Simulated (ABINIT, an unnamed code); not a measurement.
**YbP (Fm-3m): from the cell to the phonon bands**

Aim: the phonon dispersion of YbP (Fm-3m), checked by a second program.

Main program and level: ABINIT 10.8.3; DFT PBE, scalar-relativistic, plane waves, PseudoDojo norm-conserving, 4f in core pseudopotentials.

## (1) The structure

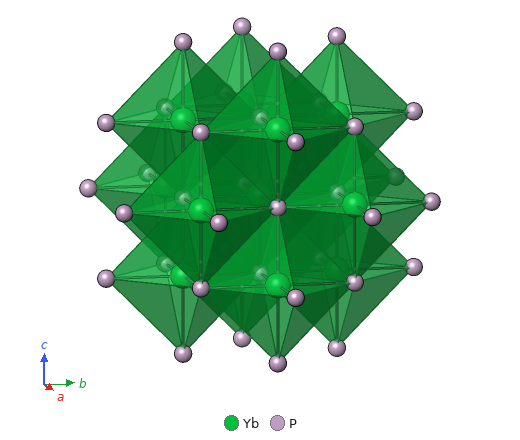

The starting structure, seen slightly off an axis (ytterbium green, phosphorus pink). This picture shows the conventional cell, with its axes. Some periodic images of atoms are drawn too.

## (2) A first look

A first run with smearing and empty bands tells whether the crystal has a gap, which decides between fixed occupations and smearing later on.

Input file probe.abi:

```
# ground state
tolvrs 1.0d-08
prtden 1
prtwf 1

# basis, mesh and filling
ecut 19.0
ngkpt 6 6 6
nshiftk 1
shiftk 0.0 0.0 0.0
istwfk *1
occopt 7
tsmear 0.005
nband 14
nstep 100
diemac 9.0
prtebands 0
prtgsr 0

# cell and atoms
acell 7.41812613 7.41812613 7.41812613
rprim 
    0.0 0.7071067812 0.7071067812
    0.7071067812 0.0 0.7071067812
    0.7071067812 0.7071067812 0.0
ntypat 2
znucl 70 15
natom 2
typat 1 2
xred 
    0.5 0.5 0.5
    0.0 0.0 0.0
pp_dirpath "./pseudo"
pseudos "Yb.upf, P.upf"
```

Started as:

```bash
OMP_NUM_THREADS=1 mpirun -n 4 abinit probe.abi > probe.log
```

Numbers of over 12 decimals in the logs are rounded to 6 here.

probe.abo, the main output file:

```text
[banners, grids, parts of the stress and lines that vanish by symmetry left out]
- input  file    -> probe.abi
- output file    -> probe.abo
- root for input  files -> probei
[...]
Symmetries : space group Fm -3 m (#225); Bravais cF (face-center cubic)
[...]
mpw =        1158          nfft =       27000          nkpt =          16
[...]
== DATASET  1 ==================================================================
[...]
cutoff_energies: {ecut:  19.0, pawecutdg:  -1.0, }
[...]
ETOT  1  -53.579643226090    -5.358E+01 6.484E-02 7.193E+01
 ETOT  2  -53.612507913330    -3.286E-02 9.675E-04 2.218E+01
 ETOT  3  -53.619932697433    -7.425E-03 1.596E-03 9.812E-03
 ETOT  4  -53.619936622102    -3.925E-06 5.198E-04 3.577E-04
 ETOT  5  -53.619936771319    -1.492E-07 7.752E-04 2.122E-06
 ETOT  6  -53.619936771796    -4.762E-10 2.159E-04 1.355E-07
 ETOT  7  -53.619936771818    -2.272E-11 2.766E-04 1.730E-09
 At SCF step    7       vres2   =  1.73E-09 < tolvrs=  1.00E-08 =>converged.
[...]
sigma(1 1)=  1.16915386E-04  sigma(3 2)=  0.00000000E+00
  sigma(2 2)=  1.16915386E-04  sigma(3 1)=  0.00000000E+00
  sigma(3 3)=  1.16915386E-04  sigma(2 1)=  0.00000000E+00
[...]
convergence: {deltae: -2.272E-11, res2:  1.730E-09, residm:  2.766E-04, diffor: null, }
etotal    :  -5.36199368E+01
[...]
sigma(1 1)=  1.16915386E-04  sigma(3 2)=  0.00000000E+00
  sigma(2 2)=  1.16915386E-04  sigma(3 1)=  0.00000000E+00
  sigma(3 3)=  1.16915386E-04  sigma(2 1)=  0.00000000E+00
[...]
- sigma(1 1)=  3.43976942E+00  sigma(3 2)=  0.00000000E+00
- sigma(2 2)=  3.43976942E+00  sigma(3 1)=  0.00000000E+00
- sigma(3 3)=  3.43976942E+00  sigma(2 1)=  0.00000000E+00
[...]
fcart     -0.0000000000E+00 -0.0000000000E+00 -0.0000000000E+00
           strten      1.1691538618E-04  1.1691538618E-04  1.1691538618E-04
================================================================================

[key lines of the parts left out:]
pressure_GPa:  -3.4398E+00
```

Wall time 4.5 s (4 MPI ranks of Arm Neoverse V1, shared host).

Read from the output:

```yaml
volume_per_atom: 21.39 Å³
pressure: -3.440 GPa
gap_on_the_k_mesh: 0 eV
```

No gap opens on this mesh, so smearing is kept; the printed pressure holds the stress of the finite basis too.

## (3) Relaxing the cell and atoms

The harmonic expansion needs vanishing forces, and a free crystal bears no stress, so cell and atoms are brought to rest. Stress is more sensitive to the basis than forces are: the last 3 Ha under the cutoff are smoothed with ecutsm, and the cutoff is raised above that of the later runs.

Input file relax.abi:

```
# relaxation
ionmov 2
optcell 2
dilatmx 1.08
ntime 40
tolmxf 1.0d-05
tolvrs 1.0d-14
prtwf 0
prtden 0
chksymtnons 0

# basis, mesh and filling
ecut 25.0
ecutsm 3.0
ngkpt 8 8 8
nshiftk 1
shiftk 0.0 0.0 0.0
istwfk *1
occopt 7
tsmear 0.01
nband 14
nstep 100
diemac 1000000.0
prtebands 0
prtgsr 0

# cell and atoms
acell 7.41812613 7.41812613 7.41812613
rprim 
    0.0 0.7071067812 0.7071067812
    0.7071067812 0.0 0.7071067812
    0.7071067812 0.7071067812 0.0
ntypat 2
znucl 70 15
natom 2
typat 1 2
xred 
    0.5 0.5 0.5
    0.0 0.0 0.0
pp_dirpath "./pseudo"
pseudos "Yb.upf, P.upf"
```

Started as:

```bash
OMP_NUM_THREADS=1 mpirun -n 4 abinit relax.abi > relax.log
```

relax.abo, the main output file:

```text
[banners, grids, parts of the stress and lines that vanish by symmetry left out]
- input  file    -> relax.abi
- output file    -> relax.abo
- root for input  files -> relaxi
[...]
Symmetries : space group Fm -3 m (#225); Bravais cF (face-center cubic)
[...]
mpw =        2200          nfft =       64000          nkpt =          29
[...]
== DATASET  1 ==================================================================
[...]
cutoff_energies: {ecut:  25.0, pawecutdg:  -1.0, }
[...]
ETOT  1  -53.582335884799    -5.358E+01 5.421E-02 1.642E+02
 ETOT  2  -53.622159705207    -3.982E-02 5.985E-03 2.810E+01
 ETOT  3  -53.626046129947    -3.886E-03 7.813E-04 1.181E-02
 ETOT  4  -53.626047510058    -1.380E-06 7.629E-04 6.337E-05
 ETOT  5  -53.626047516409    -6.351E-09 7.418E-04 4.057E-06
[...]
At SCF step   10       vres2   =  6.65E-16 < tolvrs=  1.00E-14 =>converged.
[...]
sigma(1 1)=  4.29599372E-07  sigma(3 2)=  0.00000000E+00
  sigma(2 2)=  4.29599372E-07  sigma(3 1)=  0.00000000E+00
  sigma(3 3)=  4.29599372E-07  sigma(2 1)=  0.00000000E+00
[...]
convergence: {deltae: -1.656E-12, res2:  6.655E-16, residm:  1.603E-04, diffor: null, }
etotal    :  -5.36260475E+01
[...]
ETOT  1  -53.626047514889    -5.363E+01 8.186E-05 5.708E-05
[...]
At SCF step    7       vres2   =  6.36E-15 < tolvrs=  1.00E-14 =>converged.
[...]
sigma(1 1)=  3.11635533E-07  sigma(3 2)=  0.00000000E+00
  sigma(2 2)=  3.11635533E-07  sigma(3 1)=  0.00000000E+00
  sigma(3 3)=  3.11635533E-07  sigma(2 1)=  0.00000000E+00
[...]
convergence: {deltae:  7.532E-13, res2:  6.360E-15, residm:  7.964E-06, diffor: null, }
etotal    :  -5.36260475E+01
[...]
ETOT  1  -53.626047483355    -5.363E+01 4.185E-06 3.982E-04
[...]
ETOT  7  -53.626047525528     7.745E-13 3.992E-07 4.490E-14
 ETOT  8  -53.626047525529    -8.669E-13 3.332E-07 6.215E-17
 At SCF step    8       vres2   =  6.21E-17 < tolvrs=  1.00E-14 =>converged.
[...]
sigma(1 1)= -2.73748732E-11  sigma(3 2)=  0.00000000E+00
  sigma(2 2)= -2.73748723E-11  sigma(3 1)=  0.00000000E+00
  sigma(3 3)= -2.73748741E-11  sigma(2 1)=  0.00000000E+00
[...]
convergence: {deltae: -8.669E-13, res2:  6.215E-17, residm:  3.332E-07, diffor: null, }
etotal    :  -5.36260475E+01
[...]
At Broyd/MD step   3, gradients are converged :
[...]
sigma(1 1)= -2.73748732E-11  sigma(3 2)=  0.00000000E+00
  sigma(2 2)= -2.73748723E-11  sigma(3 1)=  0.00000000E+00
  sigma(3 3)= -2.73748741E-11  sigma(2 1)=  0.00000000E+00
[...]
- sigma(1 1)= -8.05396576E-07  sigma(3 2)=  0.00000000E+00
- sigma(2 2)= -8.05396550E-07  sigma(3 1)=  0.00000000E+00
- sigma(3 3)= -8.05396601E-07  sigma(2 1)=  0.00000000E+00
[...]
fcart     -0.0000000000E+00 -0.0000000000E+00 -0.0000000000E+00
           strten     -2.7374873202E-11 -2.7374872334E-11 -2.7374874069E-11
================================================================================

[key lines of the parts left out:]
pressure_GPa:   8.0540E-07
Total energy (etotal) [Ha]= -5.36260475255293E+01
```

Wall time 31 s (4 MPI ranks); 2.1 min of CPU time.

Little changed from the start: no atom moved by 0.005 Å and no cell edge by 0.1 %.

Numbers from this step:

```
volume per atom : 21.38 Å³
pressure        : 8.05e-7 GPa
```

The volume changes by -0.0 % in this run and stands -0.0 % from the first cell.

## (4) Self-consistent run for the response

The response is built on these wavefunctions, so the potential is converged far more tightly than an energy would need. Smearing stays on, as the first look found no gap above 0.3 eV.

Input file gs.abi:

```
# ground state
tolvrs 1.0d-16
prtden 1
prtwf 1

# basis, mesh and filling
ecut 19.0
ngkpt 8 8 8
nshiftk 1
shiftk 0.0 0.0 0.0
istwfk *1
occopt 7
tsmear 0.01
nband 14
nstep 100
diemac 1000000.0
prtebands 0
prtgsr 0

# cell and atoms
acell 7.417777994 7.417777994 7.417777994
rprim 
    0.0 0.7071067812 0.7071067812
    0.7071067812 0.0 0.7071067812
    0.7071067812 0.7071067812 0.0
ntypat 2
znucl 70 15
natom 2
typat 1 2
xred 
    0.5 0.5 0.5
    0.0 0.0 0.0
pp_dirpath "./pseudo"
pseudos "Yb.upf, P.upf"
```

Started as:

```bash
OMP_NUM_THREADS=1 mpirun -n 4 abinit gs.abi > gs.log
```

gs.abo, the main output file:

```text
[banners, grids, parts of the stress and lines that vanish by symmetry left out]
- input  file    -> gs.abi
- output file    -> gs.abo
- root for input  files -> gsi
[...]
Symmetries : space group Fm -3 m (#225); Bravais cF (face-center cubic)
[...]
mpw =        1158          nfft =       27000          nkpt =          29
[...]
== DATASET  1 ==================================================================
[...]
cutoff_energies: {ecut:  19.0, pawecutdg:  -1.0, }
[...]
ETOT  1  -53.579432310794    -5.358E+01 7.956E-02 7.182E+01
 ETOT  2  -53.615992153540    -3.656E-02 8.404E-03 1.315E+01
 ETOT  3  -53.620281555784    -4.289E-03 1.203E-02 7.284E-03
 ETOT  4  -53.620286731199    -5.175E-06 1.144E-03 9.975E-05
 ETOT  5  -53.620286760842    -2.964E-08 7.277E-04 1.307E-06
[...]
ETOT 10  -53.620286761170     3.411E-13 3.674E-05 3.790E-16
 ETOT 11  -53.620286761169     7.532E-13 6.012E-06 1.341E-17
 At SCF step   11       vres2   =  1.34E-17 < tolvrs=  1.00E-16 =>converged.
[...]
sigma(1 1)=  1.21660362E-04  sigma(3 2)=  0.00000000E+00
  sigma(2 2)=  1.21660362E-04  sigma(3 1)=  0.00000000E+00
  sigma(3 3)=  1.21660362E-04  sigma(2 1)=  0.00000000E+00
[...]
convergence: {deltae:  7.532E-13, res2:  1.341E-17, residm:  6.012E-06, diffor: null, }
etotal    :  -5.36202868E+01
[...]
sigma(1 1)=  1.21660362E-04  sigma(3 2)=  0.00000000E+00
  sigma(2 2)=  1.21660362E-04  sigma(3 1)=  0.00000000E+00
  sigma(3 3)=  1.21660362E-04  sigma(2 1)=  0.00000000E+00
[...]
- sigma(1 1)=  3.57937142E+00  sigma(3 2)=  0.00000000E+00
- sigma(2 2)=  3.57937142E+00  sigma(3 1)=  0.00000000E+00
- sigma(3 3)=  3.57937142E+00  sigma(2 1)=  0.00000000E+00
[...]
fcart     -0.0000000000E+00 -0.0000000000E+00 -0.0000000000E+00
           strten      1.2166036181E-04  1.2166036181E-04  1.2166036181E-04
================================================================================

[key lines of the parts left out:]
pressure_GPa:  -3.5794E+00
```

Wall time 8.4 s (4 MPI ranks).

Numbers from this step:

```
pressure : -3.579 GPa
```

The cell stands at -3.6 GPa: the relaxation ran with a smoothed and higher cutoff, and the difference is a stress of the finite basis. A stress of this size shows a cutoff too low for these files.

## (5) Zone-centre response

At q = 0 one unit cell holds all displacements. The response is solved for single atoms along the cell's directions, and symmetry skips those that follow from others. The crystal is treated as a metal, which screens a static field, so no field response is asked.

Input file dfpt_gamma.abi:

```

# common to the responses
getwfk_filepath "gso_WFK"
kptopt 2
nqpt 1
qpt 0.0 0.0 0.0
asr 0
chneut 0

# displacements
rfphon 1
rfatpol 1 2
rfdir 1 1 1
tolvrs 1.0d-10
prtwf 0
prtpot 1

# basis, mesh and filling
ecut 19.0
ngkpt 8 8 8
nshiftk 1
shiftk 0.0 0.0 0.0
istwfk *1
occopt 7
tsmear 0.01
nband 14
nstep 100
diemac 1000000.0
prtebands 0
prtgsr 0

# cell and atoms
acell 7.417777994 7.417777994 7.417777994
rprim 
    0.0 0.7071067812 0.7071067812
    0.7071067812 0.0 0.7071067812
    0.7071067812 0.7071067812 0.0
ntypat 2
znucl 70 15
natom 2
typat 1 2
xred 
    0.5 0.5 0.5
    0.0 0.0 0.0
pp_dirpath "./pseudo"
pseudos "Yb.upf, P.upf"
```

Started as:

```bash
OMP_NUM_THREADS=1 mpirun -n 4 abinit dfpt_gamma.abi > dfpt_gamma.log
```

dfpt_gamma.abo, the main output file:

```text
[banners, grids, parts of the stress and lines that vanish by symmetry left out]
- input  file    -> dfpt_gamma.abi
- output file    -> dfpt_gamma.abo
- root for input  files -> dfpt_gammai
- root for output files -> dfpt_gammao

 Symmetries : space group Fm -3 m (#225); Bravais cF (face-center cubic)
================================================================================
 Values of the parameters that define the memory need of the present run (RF).
     intxc =       0      iscf =       7    lmnmax =       8     lnmax =       8
     mgfft =      30  mpssoang =       4    mqgrid =    3001     natom =       2
  nloc_mem =       1    nspden =       1   nspinor =       1    nsppol =       1
      nsym =      48    n1xccc =    2501    ntypat =       2    occopt =       7
   xclevel =       2
-    mband =          14        mffmem =           1         mkmem =          65
-   mkqmem =          65        mk1mem =          65           mpw =        1158
      nfft =       27000          nkpt =         260
- my_mband =          14
================================================================================
================================================================================

--------------------------------------------------------------------------------
------------- Echo of variables that govern the present computation ------------
--------------------------------------------------------------------------------
-
- outvars: echo of selected default values
-   iomode0 =  0 , fftalg0 =312 , wfoptalg0 =  0
-
- outvars: echo of global parameters not present in the input file
-  max_nthreads =    1
-
 -outvars: echo values of preprocessed input variables
 [... echo left out ...]
================================================================================

 chkinp: Checking input parameters for consistency.

[...]
== DATASET  1 ==================================================================
-   mpi_nproc: 4, omp_nthreads: 1 (-1 if OMP is not activated)

--- !DatasetInfo
iteration_state: {dtset: 1, }
dimensions: {natom: 2, nkpt: 260, mband: 14, nsppol: 1, nspinor: 1, nspden: 1, mpw: 1158, }
cutoff_energies: {ecut:  19.0, pawecutdg:  -1.0, }
electrons: {nelect:   1.60000000E+01, charge:   0.00000000E+00, occopt:   7.00000000E+00, tsmear:   1.00000000E-02, }
meta: {optdriver: 1, rfphon: 1, }
...

 mkfilename: getwfk from: gso_WFK

 Real(R)+Recip(G) space primitive vectors, cartesian coordinates (Bohr,Bohr^-1):
 R(1)=  0.0000000  5.2451611  5.2451611  G(1)= -0.0953260  0.0953260  0.0953260
 R(2)=  5.2451611  0.0000000  5.2451611  G(2)=  0.0953260 -0.0953260  0.0953260
 R(3)=  5.2451611  5.2451611  0.0000000  G(3)=  0.0953260  0.0953260 -0.0953260
 Unit cell volume ucvol=  2.8860676E+02 bohr^3
 Angles (23,13,12)=  6.00000000E+01  6.00000000E+01  6.00000000E+01 degrees
 setup1 : take into account q-point for computing boxcut.

 getcut: wavevector=  0.0000  0.0000  0.0000  ngfft=  30  30  30
         ecut(hartree)=     19.000   => boxcut(ratio)=   2.06342

--- Pseudopotential description ------------------------------------------------
- pspini: atom type   1  psp file is ./pseudo/Yb.upf

- pspini: atom type   2  psp file is ./pseudo/P.upf

   5.67557437E+02                                ecore*ucvol(ha*bohr**3)
--------------------------------------------------------------------------------

 ==>  initialize data related to q vector <==

 The list of irreducible perturbations for this q vector is:
    1)    idir= 1    ipert=   1
    2)    idir= 1    ipert=   2

[...]
The perturbation idir=   2  ipert=   1 is
 symmetric of a previously calculated perturbation.
 So, its SCF calculation is not needed.

 The perturbation idir=   3  ipert=   1 is
 symmetric of a previously calculated perturbation.
 So, its SCF calculation is not needed.

 The perturbation idir=   2  ipert=   2 is
 symmetric of a previously calculated perturbation.
 So, its SCF calculation is not needed.

 The perturbation idir=   3  ipert=   2 is
 symmetric of a previously calculated perturbation.
 So, its SCF calculation is not needed.

--------------------------------------------------------------------------------
 Perturbation wavevector (in red.coord.)   0.000000  0.000000  0.000000
 Perturbation : displacement of atom   1   along direction   1
 Found     4 symmetries that leave the perturbation invariant.

[...]
dfpt_looppert : total number of electrons, from k and k+q
  fully or partially occupied states are    1.600000E+01 and    1.600000E+01.
 Initialisation of the first-order wave-functions :
  ireadwf=   0

--- !BeginCycle
iteration_state: {dtset: 1, }
solver: {iscf: 7, nstep: 100, nline: 4, wfoptalg: 0, }
tolerances: {tolvrs: 1.00E-10, }
...

     iter   2DEtotal(Ha)        deltaE(Ha) residm    vres2
-ETOT  1   3.764765     -1.363E+03 4.270E+00 4.757E+02
 ETOT  2   3.060128     -7.046E-01 4.337E-02 1.835E+01
 ETOT  3   3.048235     -1.189E-02 7.867E-04 7.919E-01
 ETOT  4   3.047850     -3.846E-04 3.677E-05 3.830E-02
 ETOT  5   3.047834     -1.621E-05 1.111E-06 8.083E-04
[...]
At SCF step    9       vres2   =  7.95E-12 < tolvrs=  1.00E-10 =>converged.
[...]
Mean square residual over all n,k,spin=   20.154E-15; max=  34.130E-13

 Thirteen components of 2nd-order total energy (hartree) are
 1,2,3: 0th-order hamiltonian combined with 1st-order wavefunctions
     kin0=   7.82535696E+02 eigvalue=   1.61919522E+02  local=  -4.02880894E+02
 4,5,6: 1st-order hamiltonian combined with 1st and 0th-order wfs
 loc psp =  -1.96059582E+03  Hartree=   5.21139305E+02     xc=  -1.18203288E+02
 note that "loc psp" includes a xc core correction that could be resolved
 7,8,9: eventually, occupation + non-local contributions
    edocc=   2.74833713E+02     enl0=   1.44553238E+02   enl1=  -7.67198769E+02
 1-9 gives the relaxation energy (to be shifted if some occ is /=2.0)
   erelax=  -1.36389729E+03
 10,11,12 Non-relaxation  contributions : frozen-wavefunctions and Ewald
 fr.local=   8.91737012E+02 fr.nonlo=   3.86929755E+02  Ewald=   4.39230475E+01
 13,14 Frozen wf xc core corrections (1) and (2)
 frxc 1  =  -1.85872742E+02  frxc 2 =   2.30228055E+02
 Resulting in :
 2DEtotal=    0.3047833448E+01 Ha. Also 2DEtotal=    0.829357731758E+02 eV
    (2DErelax=   -1.3638972943E+03 Ha. 2DEnonrelax=    1.3669451277E+03 Ha)
    (  non-var. 2DEtotal :    3.0478344160E+00 Ha)

[...]
Perturbation wavevector (in red.coord.)   0.000000  0.000000  0.000000
 Perturbation : displacement of atom   2   along direction   1
 Found     4 symmetries that leave the perturbation invariant.

--------------------------------------------------------------------------------

--------------------------------------------------------------------------------

 dfpt_looppert : total number of electrons, from k and k+q
  fully or partially occupied states are    1.600000E+01 and    1.600000E+01.
 Initialisation of the first-order wave-functions :
  ireadwf=   0

--- !BeginCycle
iteration_state: {dtset: 1, }
solver: {iscf: 7, nstep: 100, nline: 4, wfoptalg: 0, }
tolerances: {tolvrs: 1.00E-10, }
...

     iter   2DEtotal(Ha)        deltaE(Ha) residm    vres2
-ETOT  1   4.037808     -1.926E+02 1.041E+00 1.424E+03
[...]
ETOT  8   3.046517     -8.782E-12 1.334E-11 4.206E-10
 ETOT  9   3.046517     -5.684E-14 8.335E-13 9.281E-12

 At SCF step    9       vres2   =  9.28E-12 < tolvrs=  1.00E-10 =>converged.
[...]
Mean square residual over all n,k,spin=   39.754E-16; max=  83.345E-14

 Thirteen components of 2nd-order total energy (hartree) are
 1,2,3: 0th-order hamiltonian combined with 1st-order wavefunctions
     kin0=   1.58254633E+02 eigvalue=  -7.15886480E+00  local=  -1.00952013E+02
 4,5,6: 1st-order hamiltonian combined with 1st and 0th-order wfs
 loc psp =  -1.21236495E+02  Hartree=   4.89879854E+01     xc=  -1.83998057E+01
 note that "loc psp" includes a xc core correction that could be resolved
 7,8,9: eventually, occupation + non-local contributions
    edocc=   1.87117775E+01     enl0=   9.41809380E+01   enl1=  -2.66012805E+02
 1-9 gives the relaxation energy (to be shifted if some occ is /=2.0)
   erelax=  -1.93624650E+02
 10,11,12 Non-relaxation  contributions : frozen-wavefunctions and Ewald
 fr.local=   1.95151775E+01 fr.nonlo=   1.39176462E+02  Ewald=   4.39230475E+01
 13,14 Frozen wf xc core corrections (1) and (2)
 frxc 1  =  -2.13740066E+01  frxc 2 =   1.54304867E+01
 Resulting in :
 2DEtotal=    0.3046516981E+01 Ha. Also 2DEtotal=    0.828999502863E+02 eV
    (2DErelax=   -1.9362465011E+02 Ha. 2DEnonrelax=    1.9667116709E+02 Ha)
    (  non-var. 2DEtotal :    3.0465169563E+00 Ha)

[...]
---- first-order wavefunction calculations are completed ----

 ==> Compute Derivative Database <==

 [... matrices left out ...]
  Phonon wavevector (reduced coordinates) :  0.00000  0.00000  0.00000
 Phonon energies in Hartree :
  -5.160832E-06 -5.160831E-06 -5.160831E-06  1.075293E-03  1.075293E-03
   1.075293E-03
 Phonon frequencies in cm-1    :
- -1.132672E+00 -1.132672E+00 -1.132671E+00  2.359995E+02  2.359995E+02
-  2.359995E+02

== END DATASET(S) ==============================================================
================================================================================

 -outvars: echo values of variables after computation
            acell      7.4177779940E+00  7.4177779940E+00  7.4177779940E+00 Bohr
           etotal      3.0465169814E+00
            fcart      0.0000000000E+00  0.0000000000E+00  0.0000000000E+00
           strten      0.0000000000E+00  0.0000000000E+00  0.0000000000E+00
================================================================================
```

Wall time 32 s (4 MPI ranks); 2.1 min of CPU time.

Numbers from this step:

```yaml
largest_acoustic_frequency_at_the_zone_centre_before_the_sum_rule: -1.13 cm⁻¹
highest_optical_zone_centre_mode_no_lo_to_term: 236 cm⁻¹
lowest_optical_zone_centre_mode: 236 cm⁻¹
```

The acoustic modes at Γ come out as far as 1.1 cm⁻¹ from zero, where they should vanish, a small numerical error.

[end of part 1 of 3]

[Host names and launcher messages were left out of these logs when they were recorded.]

[Logs are printed without paths, hosts, clocks, repeated set-up lines and the standing remarks that a program may print on its own settings, such as how far it seeks lower states.]

[Hosts, paths, dates, database ids (printed as entryN), source tags and the programs' standing remarks are cut or masked in the printed files.]
